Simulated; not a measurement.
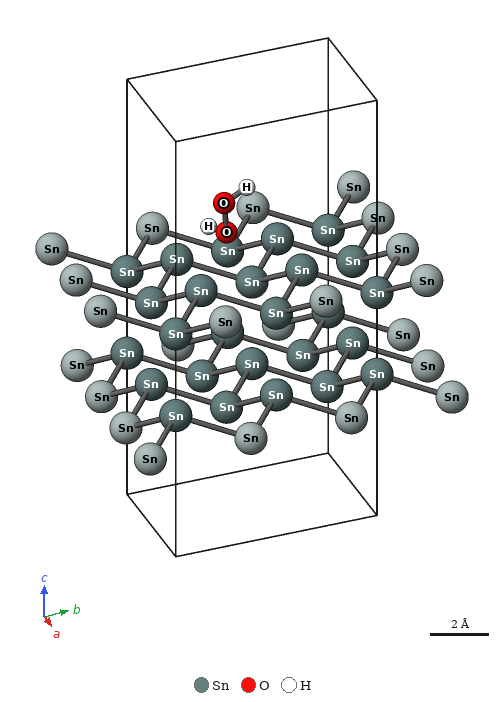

*The starting structure (ball-and-stick view of the cell of the calculation, with the vacuum cut short, seen slightly off an axis; neighbours outside the cell are drawn fainter). An atom can appear more than once, as a periodic image.*

# Sn8HO: geometry relaxation (part 1 of 4)

- system: Sn8HO (slab, 20 atoms in the cell)
- method: DFT PBE+D3(BJ), scalar-relativistic, plane waves, PAW, no spin polarisation

The structure derives from an entry of the Crystallography Open Database. The input holds or restrains some coordinates. Forces given for the steps count only the free coordinates. It belongs to a series of runs on one base structure; here: 1 H2O2 a cell, donor, over a hollow Sn-Sn site.

**Input**
```yaml
crystal:
  lattice:
    - [9.2964173513, 0.0, 0.0]
    - [-4.6482086756, 8.0509335904, 0.0]
    - [0.0, 0.0, 24.4255581139]
  atoms:
    - { symbol: Sn, position: [0.6666666667, 0.3333333333, 0.3275257811] }
    - { symbol: Sn, position: [0.6666666667, 0.8333333333, 0.3275257811] }
    - { symbol: Sn, position: [0.1666666667, 0.3333333333, 0.3275257811] }
    - { symbol: Sn, position: [0.1666666667, 0.8333333333, 0.3275257811] }
    - { symbol: Sn, position: [0.5, 0.5, 0.3663708146] }
    - { symbol: Sn, position: [0.5, 0.0, 0.3663708146] }
    - { symbol: Sn, position: [0.0, 0.5, 0.3663708146] }
    - { symbol: Sn, position: [0.0, 0.0, 0.3663708146] }
    - { symbol: Sn, position: [0.0, 0.5, 0.4871395032] }
    - { symbol: Sn, position: [0.0, 0.0, 0.4871395032] }
    - { symbol: Sn, position: [0.5, 0.5, 0.4871395032] }
    - { symbol: Sn, position: [0.5, 0.0, 0.4871395032] }
    - { symbol: Sn, position: [0.8333333333, 0.6666666667, 0.5255586611] }
    - { symbol: Sn, position: [0.8333333333, 0.1666666667, 0.5255586611] }
    - { symbol: Sn, position: [0.3333333333, 0.6666666667, 0.5255586611] }
    - { symbol: Sn, position: [0.3333333333, 0.1666666667, 0.5255586611] }
    - { symbol: O, position: [0.7113841718, 0.3103753384, 0.6350628119] }
    - { symbol: O, position: [0.6666666667, 0.3333333333, 0.5861509306] }
    - { symbol: H, position: [0.7450133418, 0.4154023073, 0.6549927557] }
    - { symbol: H, position: [0.5436068513, 0.2742346075, 0.5872727064] }
basis:
  ecutwfc: 420
kpoints:
  mp_grid: { grid: [3, 3, 1] }
hamiltonian:
  xc: pbe
  dispersion: d3bj
scf:
  occupations: { method: gaussian, width: 0.1 }
output:
  forces: true
  eigenvalues: true
  write_density: true
  write_potential: true
  elf: true
  volumetric_format: npy
relax:
  adjacent_minimum: "off"
  f_tol: 0.04
  max_steps: 100
  constraints: [{ sites: [0, 1, 2, 3, 4, 5, 6, 7] }]
efield:
  axis: 3
  dipole_correction: true
  ramp_width: 0.04
```

Run as:
```bash
dft run input.yaml --threads 4 --pin off --max-ram 10240MiB --backend cpu --events-out ev --progress --plain --runs-dir out
```

**What the program printed**
```
Engine: dft, x86_64-unknown-linux-gnu
Pseudopotentials: kind: paw
Pseudopotential: Sn, paw, valence charge 14, recommended cutoff 420 eV (normal), Sn.paw
Pseudopotential: O, paw, valence charge 6, recommended cutoff 420 eV (normal), O.paw
Pseudopotential: H, paw, valence charge 1, recommended cutoff 420 eV (normal), H.paw
Functional definition: PBE
  parameter kappa = 0.804
  parameter beta = 0.06672455060314922
  exchange = pbe_x(kappa = kappa, mu = beta*pi^2/3)
  correlation = pbe_c(beta = beta)
Crystal: 20 atoms, lattice volume = 1828.127 Å³
Basis set: ecut = 420 eV, 35685 PW (Γ), exchange–correlation on 128×128×360 points (8 copies of the dense FFT grid, shifted against one another)
Bands: 143, of which v1, the nominal top of the filled ones, is band 119 counted from 1 (118 counted from 0)
Symmetry: 1 space group operations
Space group: P1 (ITA 1), of the structure as read, at distance tolerance 1.2e-4 Å
k-points: 5 of 9 (time reversal used)
Non-local potential: Sn, projectors of the file, l = 0: 2, l = 1: 2, l = 2: 2, l = 3: 2
Non-local potential: O, projectors of the file, l = 0: 2, l = 1: 2, l = 2: 1
Non-local potential: H, projectors of the file, l = 0: 2, l = 1: 1
PAW form: soft (Blöchl's): semilocal exchange-correlation on the pseudo side does not see the compensation charge
PAW one-centre angular grid: Sn, 590 points (default); XC on 64 Gauss nodes
PAW one-centre angular grid: O, 110 points (default); XC on 64 Gauss nodes
PAW one-centre angular grid: H, 110 points (default); XC on 64 Gauss nodes
Initial density: superposition of atomic densities (neutral atoms: chi_scale 0, normalization atom), corrected by the library's trained network
Initial wavefunctions: pseudopotential atomic-orbital guess
Functional: x = pbe(κ = 0.804, μ = 0.2195149727645171), c = pbe(β = 0.06672455060314922)
SCF iter   1: F=—  HF=-97548.576574 eV  |F-HF|=—  |Δ(HF+E_count)|=         —  Δρ=2.11e-3  dr2=2.92e-1  ethr=1.77e-3  p=0.088 e·Å  D=8.66e-3 V/Å  ΔV_dip=-0.21 eV  dr2_dipole=3.98e-2  V_vac-E_F(+/−)=4.22/4.43 eV  ⟨swp⟩=8.4  Hψ=3479  notcnv=0  defer=9
efield: sawtooth ramp at fractional position 0.9713 (placed from the atoms, in the widest stretch of the axis that holds none; the zero of the levels goes with the place), width 0.0400; the density the first Hamiltonian is built on has a dipole p = 0.088 e·Å; the dipole correction subtracts the counter field D = 8.66e-3 V/Å, which shifts the + side's vacuum level by -0.21 eV against the − side's; the planar-averaged density in the ramp window peaks in size at 1.9e-5 e/Å³
preconditioner: auto → LDOS  [metal: Δε(μ)=0.085 eV  Ē_g=18.462 eV  σ=0.100 eV  W_gap=0.45  n_scr=212 (ndim 8)  ℏωp=13.3 eV  f_vac=0.631  D(μ)=4.99/eV (n_scr^D=4)  β→1.0]
SCF iter   2: F=—  HF=-97548.574333 eV  |F-HF|=—  |Δ(HF+E_count)|=   2.24e-3  Δρ=1.86e-3  dr2=1.96e-1  ethr=1.23e-4  p=0.118 e·Å  D=1.17e-2 V/Å  ΔV_dip=-0.29 eV  dr2_dipole=4.82e-2  V_vac-E_F(+/−)=3.89/4.17 eV  ⟨swp⟩=2.0  Hψ=1466  notcnv=0  defer=74
SCF iter   3: F=—  HF=-97548.551080 eV  |F-HF|=—  |Δ(HF+E_count)|=   2.33e-2  Δρ=3.69e-4  dr2=6.09e-3  ethr=8.22e-5  p=0.139 e·Å  D=1.37e-2 V/Å  ΔV_dip=-0.34 eV  dr2_dipole=1.08e-3  V_vac-E_F(+/−)=3.94/4.28 eV  ⟨swp⟩=2.0  Hψ=1233  notcnv=0  defer=74
SCF iter   4: F=—  HF=-97548.551438 eV  |F-HF|=—  |Δ(HF+E_count)|=   3.58e-4  Δρ=1.96e-4  dr2=6.61e-4  ethr=2.56e-6  p=0.141 e·Å  D=1.40e-2 V/Å  ΔV_dip=-0.34 eV  dr2_dipole=1.53e-9  V_vac-E_F(+/−)=3.93/4.27 eV  ⟨swp⟩=2.0  Hψ=1376  notcnv=0  defer=55
SCF iter   5: F=—  HF=-97548.551361 eV  |F-HF|=—  |Δ(HF+E_count)|=   7.68e-5  Δρ=8.72e-5  dr2=1.11e-4  ethr=2.78e-7  p=0.143 e·Å  D=1.41e-2 V/Å  ΔV_dip=-0.34 eV  dr2_dipole=8.66e-7  V_vac-E_F(+/−)=3.92/4.27 eV  ⟨swp⟩=2.8  Hψ=1338  notcnv=0  defer=55
SCF iter   6: F=-97548.551370 eV  HF=-97548.551367 eV  |F-HF|=3.60e-6  |Δ(HF+E_count)|=   5.68e-6  Δρ=1.74e-5  dr2=7.84e-6  ethr=1.68e-8  p=0.142 e·Å  D=1.41e-2 V/Å  ΔV_dip=-0.34 eV  dr2_dipole=7.77e-7  V_vac-E_F(+/−)=3.92/4.27 eV  ⟨swp⟩=24.2  Hψ=7505  notcnv=0
SCF 1 converged in 6 iterations: F = -97548.551370 eV  dr2 = 7.84e-6
  greatest PAW one-centre occupation: 0.991 electrons in one spin orbital (limit 2), on the Sn atom at site 13 (counted from 0), in its partial waves of l = 2
relax step   1: F+E_penalty+E_count = -97548.55137044 eV  Δ(F+E_penalty+E_count) = +0.000e0 eV  max|allowed force component| = 4.938e0 eV/Å  Δτ_max = 0.0000 Å  (6 SCF iters, dr2 threshold 4.00e-5 eV, accepted)
Initial density: handed on by an earlier stage of this run
Initial wavefunctions: those handed on with the density
iter 1 solved again at ethr=4.38e-4 eV; its pass at ethr=3.10e-3 eV (dr2=1.04e0 eV) is discarded
SCF iter   1: F=—  HF=-97549.084939 eV  |F-HF|=—  |Δ(HF+E_count)|=         —  Δρ=1.39e-2  dr2=1.04e0  ethr=4.38e-4  p=0.142 e·Å  D=1.41e-2 V/Å  ΔV_dip=-0.34 eV  dr2_dipole=2.11e-2  V_vac-E_F(+/−)=3.91/4.26 eV  ⟨swp⟩=1.0  Hψ=2938  notcnv=0  defer=72
efield: sawtooth ramp at fractional position 0.9713 (handed on by an earlier solve), width 0.0400; the density the first Hamiltonian is built on has a dipole p = 0.142 e·Å; the dipole correction subtracts the counter field D = 1.41e-2 V/Å, which shifts the + side's vacuum level by -0.34 eV against the − side's; the planar-averaged density in the ramp window peaks in size at 3.7e-7 e/Å³
preconditioner: auto → LDOS  [insulator: Δε(μ)=0.112 eV  Ē_g=18.450 eV  σ=0.100 eV  W_gap=0.56  n_scr=212 (ndim 8)  ℏωp=13.3 eV  f_vac=0.633  D(μ)=3.91/eV (n_scr^D=4)  ε∞_Penn≈1.5  β→1.0]
SCF iter   2: F=—  HF=-97549.091164 eV  |F-HF|=—  |Δ(HF+E_count)|=   6.22e-3  Δρ=7.17e-3  dr2=7.34e-1  ethr=4.38e-4  p=0.151 e·Å  D=1.49e-2 V/Å  ΔV_dip=-0.36 eV  dr2_dipole=4.84e-2  V_vac-E_F(+/−)=3.97/4.33 eV  ⟨swp⟩=3.0  Hψ=1896  notcnv=0  defer=72
SCF iter   3: F=—  HF=-97548.936862 eV  |F-HF|=—  |Δ(HF+E_count)|=   1.54e-1  Δρ=3.23e-3  dr2=1.70e-1  ethr=3.08e-4  p=0.122 e·Å  D=1.21e-2 V/Å  ΔV_dip=-0.30 eV  dr2_dipole=1.12e-2  V_vac-E_F(+/−)=3.98/4.27 eV  ⟨swp⟩=3.2  Hψ=1442  notcnv=0  defer=72
SCF iter   4: F=—  HF=-97548.895924 eV  |F-HF|=—  |Δ(HF+E_count)|=   4.09e-2  Δρ=4.82e-4  dr2=2.77e-3  ethr=7.13e-5  p=0.152 e·Å  D=1.51e-2 V/Å  ΔV_dip=-0.37 eV  dr2_dipole=4.66e-4  V_vac-E_F(+/−)=3.92/4.29 eV  ⟨swp⟩=3.0  Hψ=1407  notcnv=0  defer=73
SCF iter   5: F=—  HF=-97548.896339 eV  |F-HF|=—  |Δ(HF+E_count)|=   4.15e-4  Δρ=1.63e-4  dr2=4.59e-4  ethr=1.17e-6  p=0.158 e·Å  D=1.56e-2 V/Å  ΔV_dip=-0.38 eV  dr2_dipole=5.07e-5  V_vac-E_F(+/−)=3.91/4.29 eV  ⟨swp⟩=3.0  Hψ=1239  notcnv=0  defer=73
SCF iter   6: F=-97548.896304 eV  HF=-97548.896301 eV  |F-HF|=2.93e-6  |Δ(HF+E_count)|=   3.88e-5  Δρ=2.85e-5  dr2=1.32e-5  ethr=4.20e-8  p=0.157 e·Å  D=1.56e-2 V/Å  ΔV_dip=-0.38 eV  dr2_dipole=2.22e-6  V_vac-E_F(+/−)=3.91/4.29 eV  ⟨swp⟩=26.2  Hψ=7928  notcnv=0
SCF 2 converged in 6 iterations: F = -97548.896304 eV  dr2 = 1.32e-5
[... from here on the iterations of each SCF are left out, up to the last one ...]
relax step   2: F+E_penalty+E_count = -97548.89630359 eV  Δ(F+E_penalty+E_count) = -3.449e-1 eV  max|allowed force component| = 2.317e0 eV/Å  Δτ_max = 0.1982 Å  (6 SCF iters, dr2 threshold 1.00e-4 eV, accepted)
[... from here on the SCF iterations and repeated set-up lines of each step are left out, up to the last step ...]
SCF 3 converged in 6 iterations: F = -97549.049044 eV  dr2 = 1.28e-5
relax step   3: F+E_penalty+E_count = -97549.04904377 eV  Δ(F+E_penalty+E_count) = -1.527e-1 eV  max|allowed force component| = 7.967e-1 eV/Å  Δτ_max = 0.1945 Å  (6 SCF iters, dr2 threshold 1.00e-4 eV, accepted)
SCF 4 converged in 6 iterations: F = -97549.107396 eV  dr2 = 8.82e-6
relax step   4: F+E_penalty+E_count = -97549.10739585 eV  Δ(F+E_penalty+E_count) = -5.835e-2 eV  max|allowed force component| = 1.972e-1 eV/Å  Δτ_max = 0.1947 Å  (6 SCF iters, dr2 threshold 7.51e-5 eV, accepted)
SCF 5 converged in 9 iterations: F = -97549.132579 eV  dr2 = 1.02e-8
relax step   5: F+E_penalty+E_count = -97549.13257922 eV  Δ(F+E_penalty+E_count) = -2.518e-2 eV  max|allowed force component| = 1.347e-1 eV/Å  Δτ_max = 0.2000 Å  (9 SCF iters, dr2 threshold 2.43e-6 eV, accepted)
SCF 6 converged in 8 iterations: F = -97549.132296 eV  dr2 = 4.25e-8
relax step   6: F+E_penalty+E_count = -97549.13229559 eV  Δ(F+E_penalty+E_count) = +2.836e-4 eV  max|allowed force component| = 8.110e-1 eV/Å  Δτ_max = 0.1962 Å  (8 SCF iters, rejected (line search))
SCF 7 converged in 8 iterations: F = -97549.143842 eV  dr2 = 6.75e-9
relax step   7: F+E_penalty+E_count = -97549.14384160 eV  Δ(F+E_penalty+E_count) = -1.126e-2 eV  max|allowed force component| = 1.300e-1 eV/Å  Δτ_max = 0.0981 Å  (8 SCF iters, accepted)
SCF 8 converged in 8 iterations: F = -97549.151428 eV  dr2 = 4.11e-9
relax step   8: F+E_penalty+E_count = -97549.15142751 eV  Δ(F+E_penalty+E_count) = -7.586e-3 eV  max|allowed force component| = 2.113e-1 eV/Å  Δτ_max = 0.0980 Å  (8 SCF iters, dr2 threshold 7.88e-6 eV, accepted)
SCF 9 converged in 6 iterations: F = -97549.156193 eV  dr2 = 3.09e-6
relax step   9: F+E_penalty+E_count = -97549.15619350 eV  Δ(F+E_penalty+E_count) = -4.766e-3 eV  max|allowed force component| = 5.072e-1 eV/Å  Δτ_max = 0.1486 Å  (6 SCF iters, dr2 threshold 4.16e-5 eV, accepted)
SCF 10 converged in 6 iterations: F = -97549.175616 eV  dr2 = 9.03e-6
relax step  10: F+E_penalty+E_count = -97549.17561594 eV  Δ(F+E_penalty+E_count) = -1.942e-2 eV  max|allowed force component| = 1.451e-1 eV/Å  Δτ_max = 0.2000 Å  (6 SCF iters, dr2 threshold 1.00e-4 eV, accepted)
SCF 11 converged in 7 iterations: F = -97549.184966 eV  dr2 = 8.45e-7
relax step  11: F+E_penalty+E_count = -97549.18496567 eV  Δ(F+E_penalty+E_count) = -9.350e-3 eV  max|allowed force component| = 1.465e-1 eV/Å  Δτ_max = 0.1587 Å  (7 SCF iters, dr2 threshold 1.72e-6 eV, accepted)
SCF 12 converged in 5 iterations: F = -97549.185776 eV  dr2 = 6.53e-7
relax step  12: F+E_penalty+E_count = -97549.18577644 eV  Δ(F+E_penalty+E_count) = -8.108e-4 eV  max|allowed force component| = 1.256e-1 eV/Å  Δτ_max = 0.0111 Å  (5 SCF iters, dr2 threshold 1.76e-6 eV, accepted)
SCF 13 converged in 6 iterations: F = -97549.163655 eV  dr2 = 5.80e-6
relax step  13: F+E_penalty+E_count = -97549.16365537 eV  Δ(F+E_penalty+E_count) = +2.212e-2 eV  max|allowed force component| = 1.170e0 eV/Å  Δτ_max = 0.1951 Å  (6 SCF iters, dr2 threshold 1.16e-5 eV, rejected (line search))
SCF 14 converged in 8 iterations: F = -97549.190722 eV  dr2 = 2.38e-8
relax step  14: F+E_penalty+E_count = -97549.19072212 eV  Δ(F+E_penalty+E_count) = -4.946e-3 eV  max|allowed force component| = 3.159e-2 eV/Å  Δτ_max = 0.0975 Å  (8 SCF iters, accepted)
SCF 15 converged in 8 iterations: F = -97549.192893 eV  dr2 = 9.97e-9
relax step  15: F+E_penalty+E_count = -97549.19289272 eV  Δ(F+E_penalty+E_count) = -2.171e-3 eV  max|allowed force component| = 2.757e-1 eV/Å  Δτ_max = 0.0997 Å  (8 SCF iters, accepted)
SCF 16 converged in 8 iterations: F = -97549.195315 eV  dr2 = 9.35e-9
relax step  16: F+E_penalty+E_count = -97549.19531473 eV  Δ(F+E_penalty+E_count) = -2.422e-3 eV  max|allowed force component| = 8.846e-2 eV/Å  Δτ_max = 0.0698 Å  (8 SCF iters, dr2 threshold 4.81e-6 eV, accepted)
SCF 17 converged in 8 iterations: F = -97549.197539 eV  dr2 = 2.22e-8
relax step  17: F+E_penalty+E_count = -97549.19753898 eV  Δ(F+E_penalty+E_count) = -2.224e-3 eV  max|allowed force component| = 3.010e-2 eV/Å  Δτ_max = 0.0978 Å  (8 SCF iters, accepted)
SCF 18 converged in 10 iterations: F = -97549.198485 eV  dr2 = 6.92e-10
relax step  18: F+E_penalty+E_count = -97549.19848460 eV  Δ(F+E_penalty+E_count) = -9.456e-4 eV  max|allowed force component| = 2.246e-1 eV/Å  Δτ_max = 0.1954 Å  (10 SCF iters, accepted)
SCF 19 converged in 6 iterations: F = -97549.199646 eV  dr2 = 1.79e-7
relax step  19: F+E_penalty+E_count = -97549.19964585 eV  Δ(F+E_penalty+E_count) = -1.161e-3 eV  max|allowed force component| = 1.671e-1 eV/Å  Δτ_max = 0.0312 Å  (6 SCF iters, dr2 threshold 5.84e-6 eV, accepted)
SCF 20 converged in 6 iterations: F = -97549.200865 eV  dr2 = 5.87e-7
relax step  20: F+E_penalty+E_count = -97549.20086484 eV  Δ(F+E_penalty+E_count) = -1.219e-3 eV  max|allowed force component| = 3.855e-2 eV/Å  Δτ_max = 0.0391 Å  (6 SCF iters, dr2 threshold 1.54e-5 eV, accepted)
SCF 21 converged in 4 iterations: F = -97549.200865 eV  dr2 = 1.51e-8
relax step  21: F+E_penalty+E_count = -97549.20086506 eV  Δ(F+E_penalty+E_count) = -2.126e-7 eV  max|allowed force component| = 3.873e-2 eV/Å  Δτ_max = 0.0000 Å  (4 SCF iters, accepted)
SCF 22 converged in 9 iterations: F = -97549.206917 eV  dr2 = 1.20e-8
relax step  22: F+E_penalty+E_count = -97549.20691742 eV  Δ(F+E_penalty+E_count) = -6.052e-3 eV  max|allowed force component| = 2.701e-1 eV/Å  Δτ_max = 0.1993 Å  (9 SCF iters, accepted)
SCF 23 converged in 6 iterations: F = -97549.224327 eV  dr2 = 1.87e-5
relax step  23: F+E_penalty+E_count = -97549.22432711 eV  Δ(F+E_penalty+E_count) = -1.741e-2 eV  max|allowed force component| = 4.020e-1 eV/Å  Δτ_max = 0.1924 Å  (6 SCF iters, dr2 threshold 7.30e-5 eV, accepted)
SCF 24 converged in 7 iterations: F = -97549.260475 eV  dr2 = 1.58e-6
relax step  24: F+E_penalty+E_count = -97549.26047467 eV  Δ(F+E_penalty+E_count) = -3.615e-2 eV  max|allowed force component| = 2.588e-1 eV/Å  Δτ_max = 0.1949 Å  (7 SCF iters, dr2 threshold 1.00e-4 eV, accepted)
SCF 25 converged in 7 iterations: F = -97549.318875 eV  dr2 = 2.27e-6
relax step  25: F+E_penalty+E_count = -97549.31887485 eV  Δ(F+E_penalty+E_count) = -5.840e-2 eV  max|allowed force component| = 1.438e-1 eV/Å  Δτ_max = 0.1953 Å  (7 SCF iters, dr2 threshold 2.77e-5 eV, accepted)
SCF 26 converged in 7 iterations: F = -97549.400040 eV  dr2 = 1.17e-6
relax step  26: F+E_penalty+E_count = -97549.40003983 eV  Δ(F+E_penalty+E_count) = -8.116e-2 eV  max|allowed force component| = 1.048e-1 eV/Å  Δτ_max = 0.1950 Å  (7 SCF iters, dr2 threshold 6.38e-6 eV, accepted)
SCF 27 converged in 7 iterations: F = -97549.503893 eV  dr2 = 1.01e-6
relax step  27: F+E_penalty+E_count = -97549.50389282 eV  Δ(F+E_penalty+E_count) = -1.039e-1 eV  max|allowed force component| = 1.128e-1 eV/Å  Δτ_max = 0.1953 Å  (7 SCF iters, dr2 threshold 3.39e-6 eV, accepted)
SCF 28 converged in 9 iterations: F = -97549.620380 eV  dr2 = 7.35e-9
relax step  28: F+E_penalty+E_count = -97549.62037999 eV  Δ(F+E_penalty+E_count) = -1.165e-1 eV  max|allowed force component| = 1.387e-1 eV/Å  Δτ_max = 0.1905 Å  (9 SCF iters, dr2 threshold 6.75e-6 eV, accepted)
SCF 29 converged in 6 iterations: F = -97549.750588 eV  dr2 = 1.19e-5
relax step  29: F+E_penalty+E_count = -97549.75058810 eV  Δ(F+E_penalty+E_count) = -1.302e-1 eV  max|allowed force component| = 1.586e-1 eV/Å  Δτ_max = 0.1939 Å  (6 SCF iters, dr2 threshold 1.92e-5 eV, accepted)
SCF 30 converged in 7 iterations: F = -97549.892191 eV  dr2 = 2.03e-5
relax step  30: F+E_penalty+E_count = -97549.89219137 eV  Δ(F+E_penalty+E_count) = -1.416e-1 eV  max|allowed force component| = 1.606e-1 eV/Å  Δτ_max = 0.1949 Å  (7 SCF iters, dr2 threshold 2.52e-5 eV, accepted)
SCF 31 converged in 7 iterations: F = -97550.043014 eV  dr2 = 1.45e-5
relax step  31: F+E_penalty+E_count = -97550.04301367 eV  Δ(F+E_penalty+E_count) = -1.508e-1 eV  max|allowed force component| = 1.785e-1 eV/Å  Δτ_max = 0.1934 Å  (7 SCF iters, dr2 threshold 2.58e-5 eV, accepted)
SCF 32 converged in 7 iterations: F = -97550.195817 eV  dr2 = 1.67e-6
relax step  32: F+E_penalty+E_count = -97550.19581658 eV  Δ(F+E_penalty+E_count) = -1.528e-1 eV  max|allowed force component| = 1.626e-1 eV/Å  Δτ_max = 0.1935 Å  (7 SCF iters, dr2 threshold 3.18e-5 eV, accepted)
SCF 33 converged in 6 iterations: F = -97550.266070 eV  dr2 = 1.81e-5
relax step  33: F+E_penalty+E_count = -97550.26607000 eV  Δ(F+E_penalty+E_count) = -7.025e-2 eV  max|allowed force component| = 1.818e-1 eV/Å  Δτ_max = 0.1948 Å  (6 SCF iters, dr2 threshold 2.19e-5 eV, accepted)
SCF 34 converged in 7 iterations: F = -97550.297512 eV  dr2 = 4.19e-6
relax step  34: F+E_penalty+E_count = -97550.29751161 eV  Δ(F+E_penalty+E_count) = -3.144e-2 eV  max|allowed force component| = 8.950e-2 eV/Å  Δτ_max = 0.1922 Å  (7 SCF iters, dr2 threshold 2.74e-5 eV, accepted)
SCF 35 converged in 7 iterations: F = -97550.293476 eV  dr2 = 1.30e-6
relax step  35: F+E_penalty+E_count = -97550.29347575 eV  Δ(F+E_penalty+E_count) = +4.036e-3 eV  max|allowed force component| = 2.782e-1 eV/Å  Δτ_max = 0.1728 Å  (7 SCF iters, dr2 threshold 1.94e-6 eV, rejected (line search))
SCF 36 converged in 10 iterations: F = -97550.308502 eV  dr2 = 1.36e-9
relax step  36: F+E_penalty+E_count = -97550.30850157 eV  Δ(F+E_penalty+E_count) = -1.099e-2 eV  max|allowed force component| = 8.392e-2 eV/Å  Δτ_max = 0.0831 Å  (10 SCF iters, accepted)
SCF 37 converged in 7 iterations: F = -97550.312071 eV  dr2 = 8.00e-7
```

Timing: the PBE+D3(BJ) relaxation behind this (20 atoms in its input) took 31 min of wall time on 4 threads of Intel Xeon Platinum 8488C (Sapphire Rapids), with a peak memory of 5 GiB. The host was shared, and the program was a development build.
